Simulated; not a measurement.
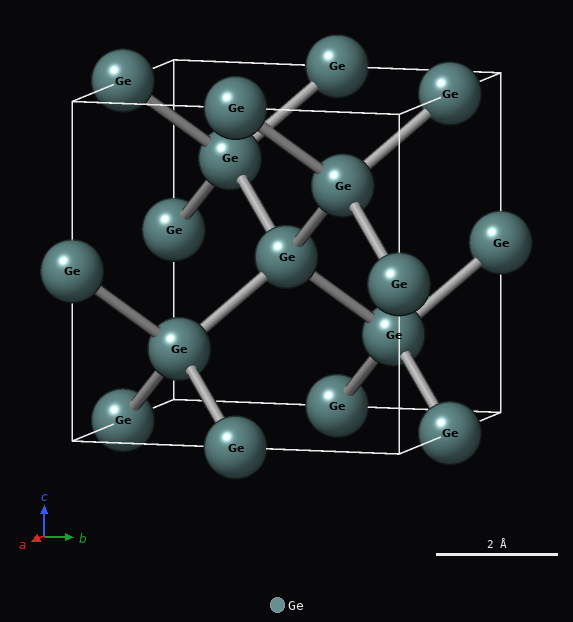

Fig. 1: The input geometry (ball-and-stick view of the cell 4 times as large as that of the calculation, set on its symmetry axes, seen slightly off an axis). An atom can appear more than once, as a periodic image.

Elastic-constant calculation of Ge (part 1 of 2)

System: Ge (Fd-3m, 2 atoms in the cell).
Method: DFT, r2SCAN, all-electron LAPW, scalar-relativistic; elastic constants from stresses of strained cells, no spin polarisation.

The structure derives from an entry of the Crystallography Open Database. It belongs to a series of runs on one base structure; here: ions clamped.

### Input file
```yaml
crystal:
  lattice:
    - [0.0, 2.8378310314, 2.8378310314]
    - [2.8378310314, 0.0, 2.8378310314]
    - [2.8378310314, 2.8378310314, 0.0]
  atoms:
    - { symbol: Ge, position: [0.5, 0.5, 0.5] }
    - { symbol: Ge, position: [0.75, 0.75, 0.75] }
kpoints:
  mp_grid: { grid: [14, 14, 14] }
scf:
  occupations: { method: fixed }
hamiltonian:
  xc: r2scan
  pseudopotentials: { kind: all_electron, lapw: { basis_error: 0.001 } }
elastic:
  mode: clamped_ion
  stencil: four_point
  amplitude: 0.005
```

Hardware: 1 thread of AMD EPYC (Zen 5), 32 GiB of memory available, shared host.

Launched with:
```bash
dft run input.yaml --threads 1 --pin off --max-ram 2560MiB --backend cpu --events-out ev --progress --plain --runs-dir out
```

### Output
```
LAPW: plane waves up to 9.429 Å⁻¹, error target 1.0e-3 eV per atom; small_component_spin mean_spin; Ge in spheres of 1.192 Å, 22 of its electrons in bands, Dirac shells [] (how accurate: hamiltonian.pseudopotentials.lapw.basis_error, Limitations)
Engine: dft, x86_64-unknown-linux-gnu
Pseudopotentials: kind: all_electron
Pseudopotential: Ge, LAPW, valence charge 22, lapw/all_electron/scalar/gaussian/Ge, Koelling and Harmon's equation, gaussian nucleus
Functional definition: r2SCAN
  parameter k0 = 0.174
  parameter k1 = 0.065
  parameter a1 = 4.9479
  exchange = r2scan_x(k0 = k0, k1 = k1, a1 = a1)
  correlation = r2scan_c
davidson cushion auto → on  (no smearing: the cushion is to keep the highest requested band from converging to the state above it; pin scf.eigensolver.cushion to override)
Crystal: 2 atoms, lattice volume = 45.708 Å³
Basis set: ecut = 338.7197415391907 eV, 645 PW (Γ), exchange–correlation at level 3
Bands: 27, of which v1, the nominal top of the filled ones, is band 22 counted from 1 (21 counted from 0)
Symmetry: 48 space group operations
Space group: Fd-3m (ITA 227), of the structure as read, at distance tolerance 3.6e-5 Å
k-points: 104 of 2744
Non-local potential: Ge, projectors of the file, none
Initial density: superposition of atomic densities (chi_scale 0.1, normalization cell)
Initial wavefunctions: plane waves of lowest kinetic energy (no species holds an atomic orbital)
Functional: x = r2scan, c = r2scan; τ floored in thin density (d = 2e-4 eV/Å³)
iter 1 solved again at ethr=9.92e-4 eV; its pass at ethr=1.00e-1 eV (dr2=4.36e-1 eV) is discarded
SCF iter   1: F=—  HF=-114252.350993 eV  |F-HF|=—  |Δ(HF+E_count)|=         —  Δρ=2.93e-2  dr2=4.38e-1  dr2_τ=1.82e-2  ethr=9.92e-4  ⟨swp⟩=2.2  Hψ=17278  notcnv=0
preconditioner: auto → none  [insulator: Δε(μ)=0.181 eV  Ē_g=25.368 eV  n_scr=14 (ndim 8)  ℏωp=29.1 eV  f_vac=0.088  ε∞_Penn≈2.3]
SCF iter   2: F=—  HF=-114252.379942 eV  |F-HF|=—  |Δ(HF+E_count)|=   2.89e-2  Δρ=1.41e-2  dr2=9.00e-2  dr2_τ=5.92e-3  ethr=9.92e-4  ⟨swp⟩=2.6  Hψ=8391  notcnv=0
iter 3 solved again at ethr=2.92e-7 eV; its pass at ethr=2.05e-4 eV (dr2=1.28e-4 eV) is discarded
SCF iter   3: F=—  HF=-114252.392381 eV  |F-HF|=—  |Δ(HF+E_count)|=   1.24e-2  Δρ=7.09e-4  dr2=1.30e-4  dr2_τ=1.22e-4  ethr=2.92e-7  ⟨swp⟩=3.0  Hψ=15387  notcnv=0  defer=1
SCF iter   4: F=—  HF=-114252.392687 eV  |F-HF|=—  |Δ(HF+E_count)|=         —  Δρ=1.08e-4  dr2=4.01e-6  dr2_τ=4.53e-5  ethr=2.92e-7  ⟨swp⟩=3.0  Hψ=9256  notcnv=0
the basis was enlarged: its passes take 466.5 KiB over the memory plan, 1 of 1 planned eigensolver slots
SCF iter   5: F=—  HF=-114252.392693 eV  |F-HF|=—  |Δ(HF+E_count)|=   5.79e-6  Δρ=2.47e-5  dr2=1.66e-7  dr2_τ=2.80e-5  ethr=9.12e-9  ⟨swp⟩=3.0  Hψ=9236  notcnv=0
SCF iter   6: F=—  HF=-114252.392692 eV  |F-HF|=—  |Δ(HF+E_count)|=   1.22e-6  Δρ=5.18e-6  dr2=1.02e-8  dr2_τ=1.60e-7  ethr=3.76e-10  ⟨swp⟩=3.0  Hψ=9295  notcnv=0
SCF iter   7: F=—  HF=-114252.392692 eV  |F-HF|=—  |Δ(HF+E_count)|=   8.14e-8  Δρ=6.95e-7  dr2=1.37e-10  dr2_τ=9.92e-10  ethr=2.32e-11  ⟨swp⟩=3.1  Hψ=9270  notcnv=0
SCF iter   8: F=—  HF=-114252.392692 eV  |F-HF|=—  |Δ(HF+E_count)|=   3.06e-9  Δρ=3.17e-8  dr2=4.97e-13  dr2_τ=1.61e-13  ethr=2.90e-12 (applied; sched 1.00e-12)  ⟨swp⟩=2.4  Hψ=8378  notcnv=0
SCF iter   9: F=-114252.392692 eV  HF=-114252.392692 eV  |F-HF|=4.37e-11  |Δ(HF+E_count)|=  1.60e-10  Δρ=2.97e-9  dr2=2.81e-15  dr2_τ=1.57e-14  ethr=2.83e-12 (applied; sched 1.00e-12)  ⟨swp⟩=2.0  Hψ=8320  notcnv=0
SCF 1 converged in 9 iterations: F = -114252.392692 eV  dr2 = 2.81e-15
Initial density: handed on by an earlier stage of this run
Initial wavefunctions: those handed on with the density
iter 1 solved again at ethr=1.00e-12 eV; its pass at ethr=1.00e-1 eV (dr2=2.92e-15 eV) is discarded
SCF iter   1: F=—  HF=-114252.392692 eV  |F-HF|=—  |Δ(HF+E_count)|=         —  Δρ=3.04e-9  dr2=3.05e-15  dr2_τ=1.63e-14  ethr=2.12e-12 (applied; sched 1.00e-12)  ⟨swp⟩=2.0  Hψ=11752  notcnv=0
preconditioner: auto → none  [insulator: Δε(μ)=0.357 eV  Ē_g=25.220 eV  n_scr=14 (ndim 8)  ℏωp=29.1 eV  f_vac=0.190  ε∞_Penn≈2.3]
SCF iter   2: F=-114252.392692 eV  HF=-114252.392692 eV  |F-HF|=8.73e-11  |Δ(HF+E_count)|=  1.89e-10  Δρ=1.58e-9  dr2=6.70e-16  dr2_τ=1.09e-16  ethr=2.83e-12 (applied; sched 1.00e-12)  ⟨swp⟩=2.0  Hψ=8320  notcnv=0
SCF 2 converged in 2 iterations: F = -114252.392692 eV  dr2 = 6.70e-16
Crystal: 2 atoms, lattice volume = 45.251 Å³
Basis set: ecut = 340.9968597296255 eV, 645 PW (Γ), exchange–correlation at level 3
Symmetry: 16 space group operations
k-points: 244 of 2744
Initial wavefunctions: plane waves of lowest kinetic energy (no species holds an atomic orbital; no wavefunctions were taken with the density)
iter 1 solved again at ethr=9.15e-8 eV; its pass at ethr=1.00e-1 eV (dr2=4.02e-5 eV) is discarded
SCF iter   1: F=—  HF=-114252.390702 eV  |F-HF|=—  |Δ(HF+E_count)|=         —  Δρ=3.23e-4  dr2=4.09e-5  dr2_τ=9.07e-6  ethr=9.15e-8  ⟨swp⟩=5.0  Hψ=54240  notcnv=0
preconditioner: auto → none  [insulator: Δε(μ)=0.399 eV  Ē_g=25.269 eV  n_scr=14 (ndim 8)  ℏωp=29.2 eV  f_vac=0.185  ε∞_Penn≈2.3]
SCF iter   2: F=—  HF=-114252.390728 eV  |F-HF|=—  |Δ(HF+E_count)|=   2.56e-5  Δρ=1.67e-4  dr2=9.43e-6  dr2_τ=8.76e-6  ethr=9.15e-8  ⟨swp⟩=3.0  Hψ=20770  notcnv=0
iter 3 solved again at ethr=2.71e-10 eV; its pass at ethr=2.14e-8 eV (dr2=1.19e-7 eV) is discarded
SCF iter   3: F=—  HF=-114252.390741 eV  |F-HF|=—  |Δ(HF+E_count)|=   1.28e-5  Δρ=2.15e-5  dr2=1.19e-7  dr2_τ=4.72e-6  ethr=2.71e-10  ⟨swp⟩=2.2  Hψ=36401  notcnv=0
SCF iter   4: F=—  HF=-114252.390741 eV  |F-HF|=—  |Δ(HF+E_count)|=   3.35e-8  Δρ=8.59e-6  dr2=1.91e-8  dr2_τ=9.22e-8  ethr=2.71e-10  ⟨swp⟩=3.0  Hψ=21715  notcnv=0
SCF iter   5: F=—  HF=-114252.390741 eV  |F-HF|=—  |Δ(HF+E_count)|=   3.01e-8  Δρ=1.45e-6  dr2=5.78e-10  dr2_τ=1.42e-9  ethr=4.35e-11  ⟨swp⟩=3.1  Hψ=21740  notcnv=0
SCF iter   6: F=—  HF=-114252.390741 eV  |F-HF|=—  |Δ(HF+E_count)|=  4.95e-10  Δρ=1.36e-7  dr2=5.06e-12  dr2_τ=6.60e-12  ethr=3.14e-12 (applied; sched 1.31e-12)  ⟨swp⟩=3.0  Hψ=21716  notcnv=0
SCF iter   7: F=-114252.390741 eV  HF=-114252.390741 eV  |F-HF|=8.73e-11  |Δ(HF+E_count)|=  3.35e-10  Δρ=6.63e-9  dr2=1.06e-14  dr2_τ=4.52e-15  ethr=2.82e-12 (applied; sched 1.00e-12)  ⟨swp⟩=2.0  Hψ=19520  notcnv=0
SCF 3 converged in 7 iterations: F = -114252.390741 eV  dr2 = 1.06e-14
Crystal: 2 atoms, lattice volume = 46.165 Å³
Basis set: ecut = 336.48026194246256 eV, 645 PW (Γ), exchange–correlation at level 3
iter 1 solved again at ethr=1.32e-7 eV; its pass at ethr=1.00e-1 eV (dr2=5.82e-5 eV) is discarded
SCF iter   1: F=—  HF=-114252.390996 eV  |F-HF|=—  |Δ(HF+E_count)|=         —  Δρ=3.15e-4  dr2=4.12e-5  dr2_τ=9.12e-6  ethr=1.32e-7  ⟨swp⟩=4.9  Hψ=53858  notcnv=0
preconditioner: auto → none  [insulator: Δε(μ)=0.235 eV  Ē_g=25.170 eV  n_scr=14 (ndim 8)  ℏωp=28.9 eV  f_vac=0.192  ε∞_Penn≈2.3]
SCF iter   2: F=—  HF=-114252.391020 eV  |F-HF|=—  |Δ(HF+E_count)|=   2.47e-5  Δρ=1.62e-4  dr2=9.45e-6  dr2_τ=7.22e-6  ethr=9.36e-8  ⟨swp⟩=3.0  Hψ=20682  notcnv=0
iter 3 solved again at ethr=2.42e-10 eV; its pass at ethr=2.15e-8 eV (dr2=1.06e-7 eV) is discarded
SCF iter   3: F=—  HF=-114252.391033 eV  |F-HF|=—  |Δ(HF+E_count)|=   1.25e-5  Δρ=1.99e-5  dr2=1.06e-7  dr2_τ=3.13e-6  ethr=2.42e-10  ⟨swp⟩=2.2  Hψ=36422  notcnv=0
SCF iter   4: F=—  HF=-114252.391033 eV  |F-HF|=—  |Δ(HF+E_count)|=   4.17e-8  Δρ=7.19e-6  dr2=1.39e-8  dr2_τ=1.72e-7  ethr=2.42e-10  ⟨swp⟩=3.0  Hψ=21715  notcnv=0
SCF iter   5: F=—  HF=-114252.391033 eV  |F-HF|=—  |Δ(HF+E_count)|=   2.82e-8  Δρ=1.68e-6  dr2=7.81e-10  dr2_τ=5.69e-9  ethr=3.15e-11  ⟨swp⟩=3.1  Hψ=21731  notcnv=0
SCF iter   6: F=—  HF=-114252.391033 eV  |F-HF|=—  |Δ(HF+E_count)|=   3.67e-9  Δρ=1.99e-7  dr2=1.12e-11  dr2_τ=7.08e-11  ethr=3.22e-12 (applied; sched 1.78e-12)  ⟨swp⟩=3.0  Hψ=21718  notcnv=0
SCF iter   7: F=—  HF=-114252.391033 eV  |F-HF|=—  |Δ(HF+E_count)|=  1.02e-10  Δρ=1.07e-8  dr2=3.23e-14  dr2_τ=2.63e-13  ethr=2.83e-12 (applied; sched 1.00e-12)  ⟨swp⟩=2.0  Hψ=19520  notcnv=0
SCF iter   8: F=-114252.391033 eV  HF=-114252.391033 eV  |F-HF|=1.89e-10  |Δ(HF+E_count)|=  1.89e-10  Δρ=1.05e-9  dr2=3.06e-16  dr2_τ=3.67e-16  ethr=2.83e-12 (applied; sched 1.00e-12)  ⟨swp⟩=2.0  Hψ=19520  notcnv=0
SCF 4 converged in 8 iterations: F = -114252.391033 eV  dr2 = 3.06e-16
Crystal: 2 atoms, lattice volume = 45.936 Å³
Basis set: ecut = 337.5953593616748 eV, 645 PW (Γ), exchange–correlation at level 3
iter 1 solved again at ethr=5.24e-8 eV; its pass at ethr=1.00e-1 eV (dr2=2.30e-5 eV) is discarded
SCF iter   1: F=—  HF=-114252.392298 eV  |F-HF|=—  |Δ(HF+E_count)|=         —  Δρ=1.58e-4  dr2=1.03e-5  dr2_τ=2.43e-6  ethr=5.24e-8  ⟨swp⟩=5.2  Hψ=54791  notcnv=0
preconditioner: auto → none  [insulator: Δε(μ)=0.296 eV  Ē_g=25.195 eV  n_scr=14 (ndim 8)  ℏωp=29.0 eV  f_vac=0.191  ε∞_Penn≈2.3]
SCF iter   2: F=—  HF=-114252.392304 eV  |F-HF|=—  |Δ(HF+E_count)|=   6.29e-6  Δρ=8.17e-5  dr2=2.36e-6  dr2_τ=1.73e-6  ethr=2.34e-8  ⟨swp⟩=3.0  Hψ=20705  notcnv=0
iter 3 solved again at ethr=5.79e-11 eV; its pass at ethr=5.36e-9 eV (dr2=2.55e-8 eV) is discarded
SCF iter   3: F=—  HF=-114252.392307 eV  |F-HF|=—  |Δ(HF+E_count)|=   3.19e-6  Δρ=9.78e-6  dr2=2.55e-8  dr2_τ=6.50e-7  ethr=5.79e-11  ⟨swp⟩=2.3  Hψ=36430  notcnv=0
SCF iter   4: F=—  HF=-114252.392307 eV  |F-HF|=—  |Δ(HF+E_count)|=   1.87e-8  Δρ=3.29e-6  dr2=2.88e-9  dr2_τ=5.45e-8  ethr=5.79e-11  ⟨swp⟩=3.0  Hψ=21715  notcnv=0
SCF iter   5: F=—  HF=-114252.392307 eV  |F-HF|=—  |Δ(HF+E_count)|=   6.46e-9  Δρ=8.78e-7  dr2=2.09e-10  dr2_τ=2.54e-9  ethr=6.54e-12  ⟨swp⟩=3.0  Hψ=21722  notcnv=0
SCF iter   6: F=—  HF=-114252.392307 eV  |F-HF|=—  |Δ(HF+E_count)|=   1.41e-9  Δρ=1.19e-7  dr2=3.95e-12  dr2_τ=4.02e-11  ethr=3.15e-12 (applied; sched 1.00e-12)  ⟨swp⟩=3.0  Hψ=21695  notcnv=0
SCF iter   7: F=—  HF=-114252.392307 eV  |F-HF|=—  |Δ(HF+E_count)|=  8.73e-11  Δρ=7.67e-9  dr2=1.65e-14  dr2_τ=2.42e-13  ethr=2.83e-12 (applied; sched 1.00e-12)  ⟨swp⟩=2.0  Hψ=19520  notcnv=0
SCF iter   8: F=-114252.392307 eV  HF=-114252.392307 eV  |F-HF|=8.73e-11  |Δ(HF+E_count)|=  1.46e-11  Δρ=6.60e-10  dr2=1.22e-16  dr2_τ=1.76e-16  ethr=2.83e-12 (applied; sched 1.00e-12)  ⟨swp⟩=2.0  Hψ=19520  notcnv=0
SCF 5 converged in 8 iterations: F = -114252.392307 eV  dr2 = 1.22e-16
Crystal: 2 atoms, lattice volume = 45.479 Å³
Basis set: ecut = 339.85353279008274 eV, 645 PW (Γ), exchange–correlation at level 3
iter 1 solved again at ethr=3.25e-8 eV; its pass at ethr=1.00e-1 eV (dr2=1.43e-5 eV) is discarded
SCF iter   1: F=—  HF=-114252.392164 eV  |F-HF|=—  |Δ(HF+E_count)|=         —  Δρ=1.60e-4  dr2=1.02e-5  dr2_τ=2.17e-6  ethr=3.25e-8  ⟨swp⟩=5.3  Hψ=55641  notcnv=0
preconditioner: auto → none  [insulator: Δε(μ)=0.378 eV  Ē_g=25.244 eV  n_scr=14 (ndim 8)  ℏωp=29.1 eV  f_vac=0.187  ε∞_Penn≈2.3]
SCF iter   2: F=—  HF=-114252.392171 eV  |F-HF|=—  |Δ(HF+E_count)|=   6.33e-6  Δρ=8.28e-5  dr2=2.36e-6  dr2_τ=2.22e-6  ethr=2.33e-8  ⟨swp⟩=3.0  Hψ=20727  notcnv=0
iter 3 solved again at ethr=6.93e-11 eV; its pass at ethr=5.36e-9 eV (dr2=3.05e-8 eV) is discarded
SCF iter   3: F=—  HF=-114252.392174 eV  |F-HF|=—  |Δ(HF+E_count)|=   3.14e-6  Δρ=1.08e-5  dr2=3.05e-8  dr2_τ=1.26e-6  ethr=6.93e-11  ⟨swp⟩=2.1  Hψ=36396  notcnv=0
SCF iter   4: F=—  HF=-114252.392174 eV  |F-HF|=—  |Δ(HF+E_count)|=   1.19e-8  Δρ=4.41e-6  dr2=5.11e-9  dr2_τ=1.94e-8  ethr=6.93e-11  ⟨swp⟩=3.0  Hψ=21715  notcnv=0
SCF iter   5: F=—  HF=-114252.392174 eV  |F-HF|=—  |Δ(HF+E_count)|=   6.08e-9  Δρ=6.96e-7  dr2=1.34e-10  dr2_τ=2.85e-10  ethr=1.16e-11  ⟨swp⟩=3.1  Hψ=21742  notcnv=0
SCF iter   6: F=—  HF=-114252.392174 eV  |F-HF|=—  |Δ(HF+E_count)|=  1.89e-10  Δρ=6.34e-8  dr2=1.10e-12  dr2_τ=7.83e-13  ethr=3.14e-12 (applied; sched 1.00e-12)  ⟨swp⟩=3.0  Hψ=21533  notcnv=0
SCF iter   7: F=-114252.392174 eV  HF=-114252.392174 eV  |F-HF|=1.46e-11  |Δ(HF+E_count)|=  1.16e-10  Δρ=3.35e-9  dr2=2.68e-15  dr2_τ=2.00e-16  ethr=2.83e-12 (applied; sched 1.00e-12)  ⟨swp⟩=2.0  Hψ=19520  notcnv=0
SCF 6 converged in 7 iterations: F = -114252.392174 eV  dr2 = 2.68e-15
Crystal: 2 atoms, lattice volume = 45.707 Å³
Basis set: ecut = 338.7253869858299 eV, 645 PW (Γ), exchange–correlation at level 3
Symmetry: 8 space group operations
k-points: 428 of 2744
iter 1 solved again at ethr=7.77e-7 eV; its pass at ethr=1.00e-1 eV (dr2=3.42e-4 eV) is discarded
```

Cost: the r2SCAN elastic-constant run behind this (2 atoms in its input) took 4 min of wall time on one thread of AMD EPYC 9R45 (Zen 5). The machine was shared, so the time is rough. The program was a development build.
